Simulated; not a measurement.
# Geometry relaxation of FeB₂ (part 1 of 2)

FeB₂ (P6/mmm, 3 atoms in the cell), computed with DFT BLYP, scalar-relativistic, plane waves, PAW, spin-polarised.

The structure derives from an entry of the Crystallography Open Database. It belongs to a series of runs on one base structure; here: volume × 1.02. Figures and captions count atoms from 1; the log counts them from 0 in places.

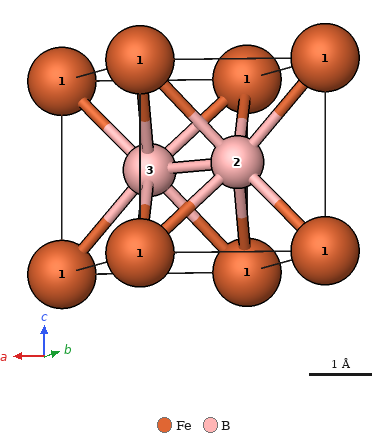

The structure as given in the input (ball-and-stick view of the cell of the calculation, seen at an oblique angle; atoms are numbered from 1 in the order of the input). An atom can appear more than once, as a periodic image.

Input
```yaml
crystal:
  lattice:
    - [3.0069083304, 0.0, 0.0]
    - [-1.5034541652, 2.604059001, 0.0]
    - [0.0, 0.0, 3.1498567394]
  atoms:
    - { symbol: Fe, position: [0.0, 0.0, 0.0], spin: 2.34 }
    - { symbol: B, position: [0.3333333333, 0.6666666667, 0.5] }
    - { symbol: B, position: [0.6666666667, 0.3333333333, 0.5] }
basis:
  ecutwfc: 420
  ecutrho_ratio: 4
kpoints:
  mp_grid: { grid: [8, 8, 8] }
hamiltonian:
  xc: blyp
scf:
  occupations: { method: gaussian, width: 0.05 }
output:
  forces: true
  stress: true
  eigenvalues: true
  populations: true
magnetization:
  spin_polarized: true
relax:
  f_tol: 0.01
  max_steps: 40
  cell: { stress_tol: 0.1, fix: [volume] }
```

Command:
```bash
dft run input.yaml --threads 4 --pin off --max-ram 8192MiB --backend cpu --events-out ev --progress --plain --runs-dir out
```

Log
```
Engine: dft, aarch64-unknown-linux-gnu
Pseudopotentials: kind: paw
Pseudopotential: Fe, paw, valence charge 16, recommended cutoff 420 eV (normal), Fe.paw
Pseudopotential: B, paw, valence charge 3, recommended cutoff 420 eV (normal), B.paw
Functional definition: BLYP
  parameter beta = 0.0042
  parameter a = 0.04918
  parameter b = 0.132
  parameter c = 0.2533
  parameter d = 0.349
  exchange = b88_x(beta = beta)
  correlation = lyp_c(a = a, b = b, c = c, d = d)
Crystal: 3 atoms, lattice volume = 24.664 Å³
Basis set: ecut = 420 eV, 467 PW (Γ), exchange–correlation on 48×48×48 points (8 copies of the dense FFT grid, shifted against one another)
Bands: 17, of which v1, the nominal top of the filled ones, is band 11 counted from 1 (10 counted from 0)
Symmetry: 24 space group operations
Space group: P6/mmm (ITA 191), of the structure as read, at distance tolerance 2.9e-5 Å
Magnetic group: BNS 191.233 (UNI 1463), of the structure as read, at distance tolerance 2.9e-5 Å
k-points: 50 of 512
Non-local potential: Fe, projectors of the file, l = 0: 3, l = 1: 2, l = 2: 3, l = 3: 1
Non-local potential: B, projectors of the file, l = 0: 2, l = 1: 2, l = 2: 1
PAW form: soft (Blöchl's): semilocal exchange-correlation on the pseudo side does not see the compensation charge
PAW frozen core: Fe, regenerated for the run's functional, and the local potential with it (the file was generated under x = pbe(κ = 0.804, μ = 0.2195149727645171), c = pbe(β = 0.06672455060314922))
PAW frozen core: B, regenerated for the run's functional, and the local potential with it (the file was generated under x = pbe(κ = 0.804, μ = 0.2195149727645171), c = pbe(β = 0.06672455060314922))
PAW one-centre angular grid: Fe, 590 points (default); XC on 64 Gauss nodes
PAW one-centre angular grid: B, 110 points (default); XC on 64 Gauss nodes
Initial density: superposition of atomic densities (chi_scale 0.1, normalization cell)
Starting moments: Σ|m| = 2.34 μB on 1 of 3 sites
Initial wavefunctions: pseudopotential atomic-orbital guess
Functional: x = b88, c = lyp
SCF iter   1: F=—  HF=-4801.970835 eV  |F-HF|=—  |Δ(HF+E_count)|=         —  Δρ=9.78e-2 (↑5.97e-2 ↓9.78e-2)  dr2=7.07e0  dr2_m=2.32e-1  M=2.550 μB ∫|m|=2.617 μB  β_m=0.30  ethr=3.10e-3  ⟨swp⟩=4.2  Hψ=7110  notcnv=0
Mixer restart at iter 1: flushing history
preconditioner: auto → none  [metal: Δε(μ)=0.020 eV  Ē_g=10.070 eV  σ=0.050 eV  W_gap=0.22  n_scr=8 (ndim 8)  ℏωp=28.0 eV  f_vac=0.000  D(μ)=2.12/eV (n_scr^D=20)  sad-step TF]
SCF iter   2: F=—  HF=-4800.394471 eV  |F-HF|=—  |Δ(HF+E_count)|=    1.58e0  Δρ=5.15e-2 (↑4.44e-2 ↓5.15e-2)  dr2=1.88e0  dr2_m=2.55e-1  M=2.647 μB ∫|m|=2.728 μB  β_m=0.43  ethr=3.10e-3  ⟨swp⟩=2.7  Hψ=3627  notcnv=0  defer=111
SCF iter   3: F=—  HF=-4800.065906 eV  |F-HF|=—  |Δ(HF+E_count)|=   3.29e-1  Δρ=1.77e-2 (↑1.77e-2 ↓1.24e-2)  dr2=4.43e-2  dr2_m=3.92e-2  M=2.663 μB ∫|m|=2.763 μB  β_m=0.50  ethr=3.10e-3  ⟨swp⟩=2.6  Hψ=3534  notcnv=0  defer=111
SCF iter   4: F=—  HF=-4800.368652 eV  |F-HF|=—  |Δ(HF+E_count)|=         —  Δρ=1.53e-2 (↑6.69e-3 ↓1.53e-2)  dr2=1.21e-1  dr2_m=6.43e-3  M=2.529 μB ∫|m|=2.644 μB  β_m=0.50  ethr=2.01e-4  ⟨swp⟩=2.4  Hψ=3069  notcnv=0  defer=110
Mixer restart at iter 4: flushing history
SCF iter   5: F=—  HF=-4800.536619 eV  |F-HF|=—  |Δ(HF+E_count)|=   1.68e-1  Δρ=1.08e-2 (↑1.03e-2 ↓1.08e-2)  dr2=7.97e-2  dr2_m=1.14e-3  M=2.619 μB ∫|m|=2.731 μB  β_m=0.40  ethr=2.01e-4  ⟨swp⟩=3.0  Hψ=3681  notcnv=0  defer=110
SCF iter   6: F=—  HF=-4800.494186 eV  |F-HF|=—  |Δ(HF+E_count)|=   4.24e-2  Δρ=1.16e-2 (↑3.35e-3 ↓1.16e-2)  dr2=2.67e-2  dr2_m=1.14e-2  M=2.490 μB ∫|m|=2.606 μB  β_m=0.34  ethr=2.01e-4  ⟨swp⟩=2.6  Hψ=3757  notcnv=0  defer=111
SCF iter   7: F=—  HF=-4800.509992 eV  |F-HF|=—  |Δ(HF+E_count)|=   1.58e-2  Δρ=9.55e-3 (↑2.77e-3 ↓9.55e-3)  dr2=1.74e-2  dr2_m=7.77e-3  M=2.469 μB ∫|m|=2.586 μB  β_m=0.68  ethr=1.22e-4  ⟨swp⟩=1.9  Hψ=1930  notcnv=0  defer=111
SCF iter   8: F=—  HF=-4800.531686 eV  |F-HF|=—  |Δ(HF+E_count)|=   2.17e-2  Δρ=4.01e-3 (↑1.42e-3 ↓4.01e-3)  dr2=2.91e-3  dr2_m=1.51e-3  M=2.426 μB ∫|m|=2.542 μB  β_m=0.75  ethr=7.92e-5  ⟨swp⟩=2.1  Hψ=2553  notcnv=0  defer=111
SCF iter   9: F=—  HF=-4800.537188 eV  |F-HF|=—  |Δ(HF+E_count)|=   5.50e-3  Δρ=1.02e-3 (↑7.82e-4 ↓1.02e-3)  dr2=6.31e-5  dr2_m=1.74e-4  M=2.400 μB ∫|m|=2.514 μB  β_m=0.65  ethr=1.32e-5  ⟨swp⟩=2.1  Hψ=3062  notcnv=0  defer=111
SCF iter  10: F=—  HF=-4800.537168 eV  |F-HF|=—  |Δ(HF+E_count)|=   2.06e-5  Δρ=4.30e-4 (↑2.59e-4 ↓4.30e-4)  dr2=1.13e-5  dr2_m=2.55e-5  M=2.399 μB ∫|m|=2.514 μB  β_m=0.74  ethr=2.87e-7  ⟨swp⟩=1.4  Hψ=2144  notcnv=0  defer=109
SCF iter  11: F=—  HF=-4800.537166 eV  |F-HF|=—  |Δ(HF+E_count)|=   1.53e-6  Δρ=1.75e-4 (↑8.47e-5 ↓1.75e-4)  dr2=3.62e-6  dr2_m=3.50e-6  M=2.400 μB ∫|m|=2.515 μB  β_m=0.87  ethr=5.14e-8  ⟨swp⟩=1.6  Hψ=1923  notcnv=0  defer=109
SCF iter  12: F=—  HF=-4800.537167 eV  |F-HF|=—  |Δ(HF+E_count)|=   2.26e-7  Δρ=1.29e-5 (↑1.06e-5 ↓1.29e-5)  dr2=9.12e-9  dr2_m=2.82e-8  M=2.400 μB ∫|m|=2.515 μB  β_m=0.93  ethr=1.65e-8  ⟨swp⟩=2.1  Hψ=2201  notcnv=0  defer=109
SCF iter  13: F=-4800.537166 eV  HF=-4800.537167 eV  |F-HF|=2.31e-8  |Δ(HF+E_count)|=   2.82e-9  Δρ=1.03e-5 (↑2.31e-6 ↓1.03e-5)  dr2=2.60e-8  dr2_m=6.59e-9  M=2.400 μB ∫|m|=2.515 μB  ethr=4.15e-11  ⟨swp⟩=5.4  Hψ=6344  notcnv=0
SCF 1 converged in 13 iterations: F = -4800.537166 eV  dr2 = 2.60e-8
  greatest PAW one-centre occupation: 1.004 electrons in one spin orbital (limit 2), on the Fe atom at site 0 (counted from 0), in its partial waves of l = 1
relax step   1: F+E_penalty+E_count = -4800.53716650 eV  Δ(F+E_penalty+E_count) = +0.000e0 eV  max|allowed force component| = 2.405e-16 eV/Å  Δτ_max = 0.0000 Å  P = -3.354 GPa  Ω = 24.664 Å³  fix = [volume]  reactions: volume -3.354 GPa  (13 SCF iters, dr2 threshold 1.00e-7 eV, accepted)
Initial density: handed on by an earlier stage of this run
Starting moments: Σ|m| = 2.34 μB on 1 of 3 sites; this step starts from the density that it was given
Initial wavefunctions: those handed on with the density
iter 1 solved again at ethr=1.97e-7 eV; its pass at ethr=3.10e-3 eV (dr2=4.33e-5 eV) is discarded
SCF iter   1: F=—  HF=-4800.537794 eV  |F-HF|=—  |Δ(HF+E_count)|=         —  Δρ=8.79e-4 (↑8.79e-4 ↓7.50e-4)  dr2=4.35e-5  dr2_m=1.35e-4  M=2.410 μB ∫|m|=2.525 μB  β_m=0.65  ethr=1.97e-7  ⟨swp⟩=2.2  Hψ=9487  notcnv=0
preconditioner: auto → none  [metal: Δε(μ)=0.015 eV  Ē_g=10.219 eV  σ=0.050 eV  W_gap=0.16  n_scr=2 (ndim 8)  ℏωp=28.0 eV  f_vac=0.000  D(μ)=2.28/eV (n_scr^D=22)]
SCF iter   2: F=—  HF=-4800.537792 eV  |F-HF|=—  |Δ(HF+E_count)|=   2.15e-6  Δρ=4.22e-4 (↑3.11e-4 ↓4.22e-4)  dr2=4.23e-6  dr2_m=2.91e-5  M=2.410 μB ∫|m|=2.526 μB  β_m=0.65  ethr=1.97e-7  ⟨swp⟩=2.1  Hψ=2398  notcnv=0
SCF iter   3: F=—  HF=-4800.537806 eV  |F-HF|=—  |Δ(HF+E_count)|=   1.39e-5  Δρ=3.60e-4 (↑3.60e-4 ↓1.26e-4)  dr2=9.28e-6  dr2_m=1.26e-5  M=2.413 μB ∫|m|=2.528 μB  β_m=0.62  ethr=1.92e-8  ⟨swp⟩=2.0  Hψ=2823  notcnv=0
SCF iter   4: F=—  HF=-4800.537801 eV  |F-HF|=—  |Δ(HF+E_count)|=   4.18e-6  Δρ=1.17e-4 (↑2.28e-5 ↓1.17e-4)  dr2=3.67e-6  dr2_m=7.18e-7  M=2.413 μB ∫|m|=2.529 μB  β_m=0.58  ethr=1.92e-8  ⟨swp⟩=2.0  Hψ=2815  notcnv=0
SCF iter   5: F=—  HF=-4800.537802 eV  |F-HF|=—  |Δ(HF+E_count)|=   8.11e-7  Δρ=2.75e-5 (↑2.45e-5 ↓2.75e-5)  dr2=1.15e-7  dr2_m=8.83e-8  M=2.414 μB ∫|m|=2.530 μB  β_m=0.75  ethr=1.67e-8  ⟨swp⟩=2.5  Hψ=2580  notcnv=0
SCF iter   6: F=-4800.537802 eV  HF=-4800.537802 eV  |F-HF|=1.48e-7  |Δ(HF+E_count)|=   2.74e-7  Δρ=2.66e-5 (↑7.31e-6 ↓2.66e-5)  dr2=1.79e-7  dr2_m=5.18e-8  M=2.415 μB ∫|m|=2.530 μB  ethr=5.24e-10  ⟨swp⟩=2.2  Hψ=5551  notcnv=0
SCF 2 converged in 6 iterations: F = -4800.537802 eV  dr2 = 1.79e-7
relax step   2: F+E_penalty+E_count = -4800.53780229 eV  Δ(F+E_penalty+E_count) = -6.358e-4 eV  max|allowed force component| = 1.604e-16 eV/Å  Δτ_max = 0.0000 Å  P = -2.975 GPa  Ω = 24.664 Å³  energy of the carried Pulay correction = -2.175e-7 eV  fix = [volume]  reactions: volume -2.975 GPa  (6 SCF iters, dr2 threshold 3.00e-7 eV, accepted)
iter 1 solved again at ethr=1.50e-7 eV; its pass at ethr=3.10e-3 eV (dr2=3.29e-5 eV) is discarded
SCF iter   1: F=—  HF=-4800.537966 eV  |F-HF|=—  |Δ(HF+E_count)|=         —  Δρ=8.31e-4 (↑8.31e-4 ↓7.05e-4)  dr2=3.30e-5  dr2_m=1.23e-4  M=2.424 μB ∫|m|=2.539 μB  β_m=0.65  ethr=1.50e-7  ⟨swp⟩=2.2  Hψ=9463  notcnv=0
preconditioner: auto → none  [metal: Δε(μ)=0.003 eV  Ē_g=10.221 eV  σ=0.050 eV  W_gap=0.03  n_scr=2 (ndim 8)  ℏωp=28.0 eV  f_vac=0.000  D(μ)=2.34/eV (n_scr^D=22)]
SCF iter   2: F=—  HF=-4800.537962 eV  |F-HF|=—  |Δ(HF+E_count)|=   3.80e-6  Δρ=3.90e-4 (↑2.94e-4 ↓3.90e-4)  dr2=3.22e-6  dr2_m=2.55e-5  M=2.424 μB ∫|m|=2.540 μB  β_m=0.65  ethr=1.50e-7  ⟨swp⟩=2.1  Hψ=2400  notcnv=0
SCF iter   3: F=—  HF=-4800.537973 eV  |F-HF|=—  |Δ(HF+E_count)|=   1.13e-5  Δρ=3.52e-4 (↑3.52e-4 ↓1.39e-4)  dr2=7.37e-6  dr2_m=1.31e-5  M=2.427 μB ∫|m|=2.543 μB  β_m=0.62  ethr=1.46e-8  ⟨swp⟩=2.0  Hψ=2823  notcnv=0
SCF iter   4: F=—  HF=-4800.537970 eV  |F-HF|=—  |Δ(HF+E_count)|=   3.49e-6  Δρ=1.17e-4 (↑2.26e-5 ↓1.17e-4)  dr2=3.17e-6  dr2_m=8.61e-7  M=2.428 μB ∫|m|=2.544 μB  β_m=0.59  ethr=1.46e-8  ⟨swp⟩=2.0  Hψ=2812  notcnv=0
SCF iter   5: F=—  HF=-4800.537971 eV  |F-HF|=—  |Δ(HF+E_count)|=   8.18e-7  Δρ=2.74e-5 (↑2.44e-5 ↓2.74e-5)  dr2=1.02e-7  dr2_m=8.60e-8  M=2.429 μB ∫|m|=2.545 μB  β_m=0.76  ethr=1.44e-8  ⟨swp⟩=2.3  Hψ=2524  notcnv=0
SCF iter   6: F=-4800.537971 eV  HF=-4800.537971 eV  |F-HF|=1.17e-7  |Δ(HF+E_count)|=   2.29e-7  Δρ=2.31e-5 (↑6.36e-6 ↓2.31e-5)  dr2=1.41e-7  dr2_m=3.79e-8  M=2.429 μB ∫|m|=2.546 μB  ethr=4.63e-10  ⟨swp⟩=2.2  Hψ=5428  notcnv=0
SCF 3 converged in 6 iterations: F = -4800.537971 eV  dr2 = 1.41e-7
relax step   3: F+E_penalty+E_count = -4800.53797092 eV  Δ(F+E_penalty+E_count) = -1.686e-4 eV  max|allowed force component| = 1.665e-16 eV/Å  Δτ_max = 0.0000 Å  P = -2.634 GPa  Ω = 24.664 Å³  energy of the carried Pulay correction = -3.989e-7 eV  fix = [volume]  reactions: volume -2.634 GPa  (6 SCF iters, dr2 threshold 3.00e-7 eV, accepted)
Initial wavefunctions: pseudopotential atomic-orbital guess (no wavefunctions were taken with the density)
iter 1 solved again at ethr=2.26e-9 eV; its pass at ethr=3.10e-3 eV (dr2=4.96e-7 eV) is discarded
SCF iter   1: F=—  HF=-4800.537968 eV  |F-HF|=—  |Δ(HF+E_count)|=         —  Δρ=2.02e-5 (↑1.58e-5 ↓2.02e-5)  dr2=3.99e-8  dr2_m=1.58e-8  M=2.429 μB ∫|m|=2.545 μB  β_m=0.65  ethr=2.26e-9  ⟨swp⟩=3.9  Hψ=12762  notcnv=0
preconditioner: auto → none  [metal: Δε(μ)=0.000 eV  Ē_g=10.222 eV  σ=0.050 eV  W_gap=0.00  n_scr=2 (ndim 8)  ℏωp=28.0 eV  f_vac=0.000  D(μ)=2.36/eV (n_scr^D=22)]
SCF iter   2: F=—  HF=-4800.537968 eV  |F-HF|=—  |Δ(HF+E_count)|=   2.00e-7  Δρ=1.07e-5 (↑1.07e-5 ↓8.88e-6)  dr2=5.67e-9  dr2_m=1.39e-8  M=2.429 μB ∫|m|=2.545 μB  β_m=0.65  ethr=1.81e-10  ⟨swp⟩=2.0  Hψ=2406  notcnv=0
SCF iter   3: F=—  HF=-4800.537968 eV  |F-HF|=—  |Δ(HF+E_count)|=   3.35e-8  Δρ=6.64e-6 (↑1.84e-6 ↓6.64e-6)  dr2=8.32e-9  dr2_m=2.52e-9  M=2.429 μB ∫|m|=2.546 μB  β_m=0.70  ethr=2.58e-11  ⟨swp⟩=2.0  Hψ=2801  notcnv=0
SCF iter   4: F=—  HF=-4800.537968 eV  |F-HF|=—  |Δ(HF+E_count)|=   4.41e-9  Δρ=6.29e-6 (↑6.29e-6 ↓1.61e-6)  dr2=4.29e-9  dr2_m=3.16e-9  M=2.429 μB ∫|m|=2.546 μB  β_m=0.75  ethr=2.58e-11  ⟨swp⟩=2.0  Hψ=2823  notcnv=0
SCF iter   5: F=—  HF=-4800.537968 eV  |F-HF|=—  |Δ(HF+E_count)|=   1.10e-9  Δρ=2.34e-6 (↑2.34e-6 ↓1.04e-6)  dr2=4.34e-10  dr2_m=5.74e-10  M=2.429 μB ∫|m|=2.546 μB  β_m=0.81  ethr=1.95e-11  ⟨swp⟩=2.3  Hψ=2362  notcnv=0
SCF iter   6: F=—  HF=-4800.537968 eV  |F-HF|=—  |Δ(HF+E_count)|=  1.05e-10  Δρ=6.36e-7 (↑6.36e-7 ↓4.28e-7)  dr2=1.09e-11  dr2_m=6.03e-11  M=2.429 μB ∫|m|=2.546 μB  β_m=0.86  ethr=1.97e-12  ⟨swp⟩=1.8  Hψ=2168  notcnv=0
SCF iter   7: F=-4800.537968 eV  HF=-4800.537968 eV  |F-HF|=1.82e-11  |Δ(HF+E_count)|=  1.91e-11  Δρ=2.51e-7 (↑5.14e-8 ↓2.51e-7)  dr2=2.03e-11  dr2_m=2.52e-12  M=2.429 μB ∫|m|=2.546 μB  ethr=1.00e-12  ⟨swp⟩=2.3  Hψ=4959  notcnv=0
SCF 4 converged in 7 iterations: F = -4800.537968 eV  dr2 = 2.03e-11
relax step   4: F+E_penalty+E_count = -4800.53796842 eV  Δ(F+E_penalty+E_count) = +2.509e-6 eV  max|allowed force component| = 1.434e-16 eV/Å  Δτ_max = 0.0000 Å  P = -2.631 GPa  Ω = 24.664 Å³  fix = [volume]  reactions: volume -2.631 GPa  stress off target by 3.45e-2 GPa on what of the cell is left free  SCF on the basis re-selected at this cell (its energy is not comparable with the rows above)  (7 SCF iters)
```

The BLYP fixed-volume relaxation behind this (3 atoms in its input) needed 5 s (wall time) on 4 threads of Arm Neoverse V1, with a peak memory of 0.34 GiB. The host was shared, and the program was a development build.
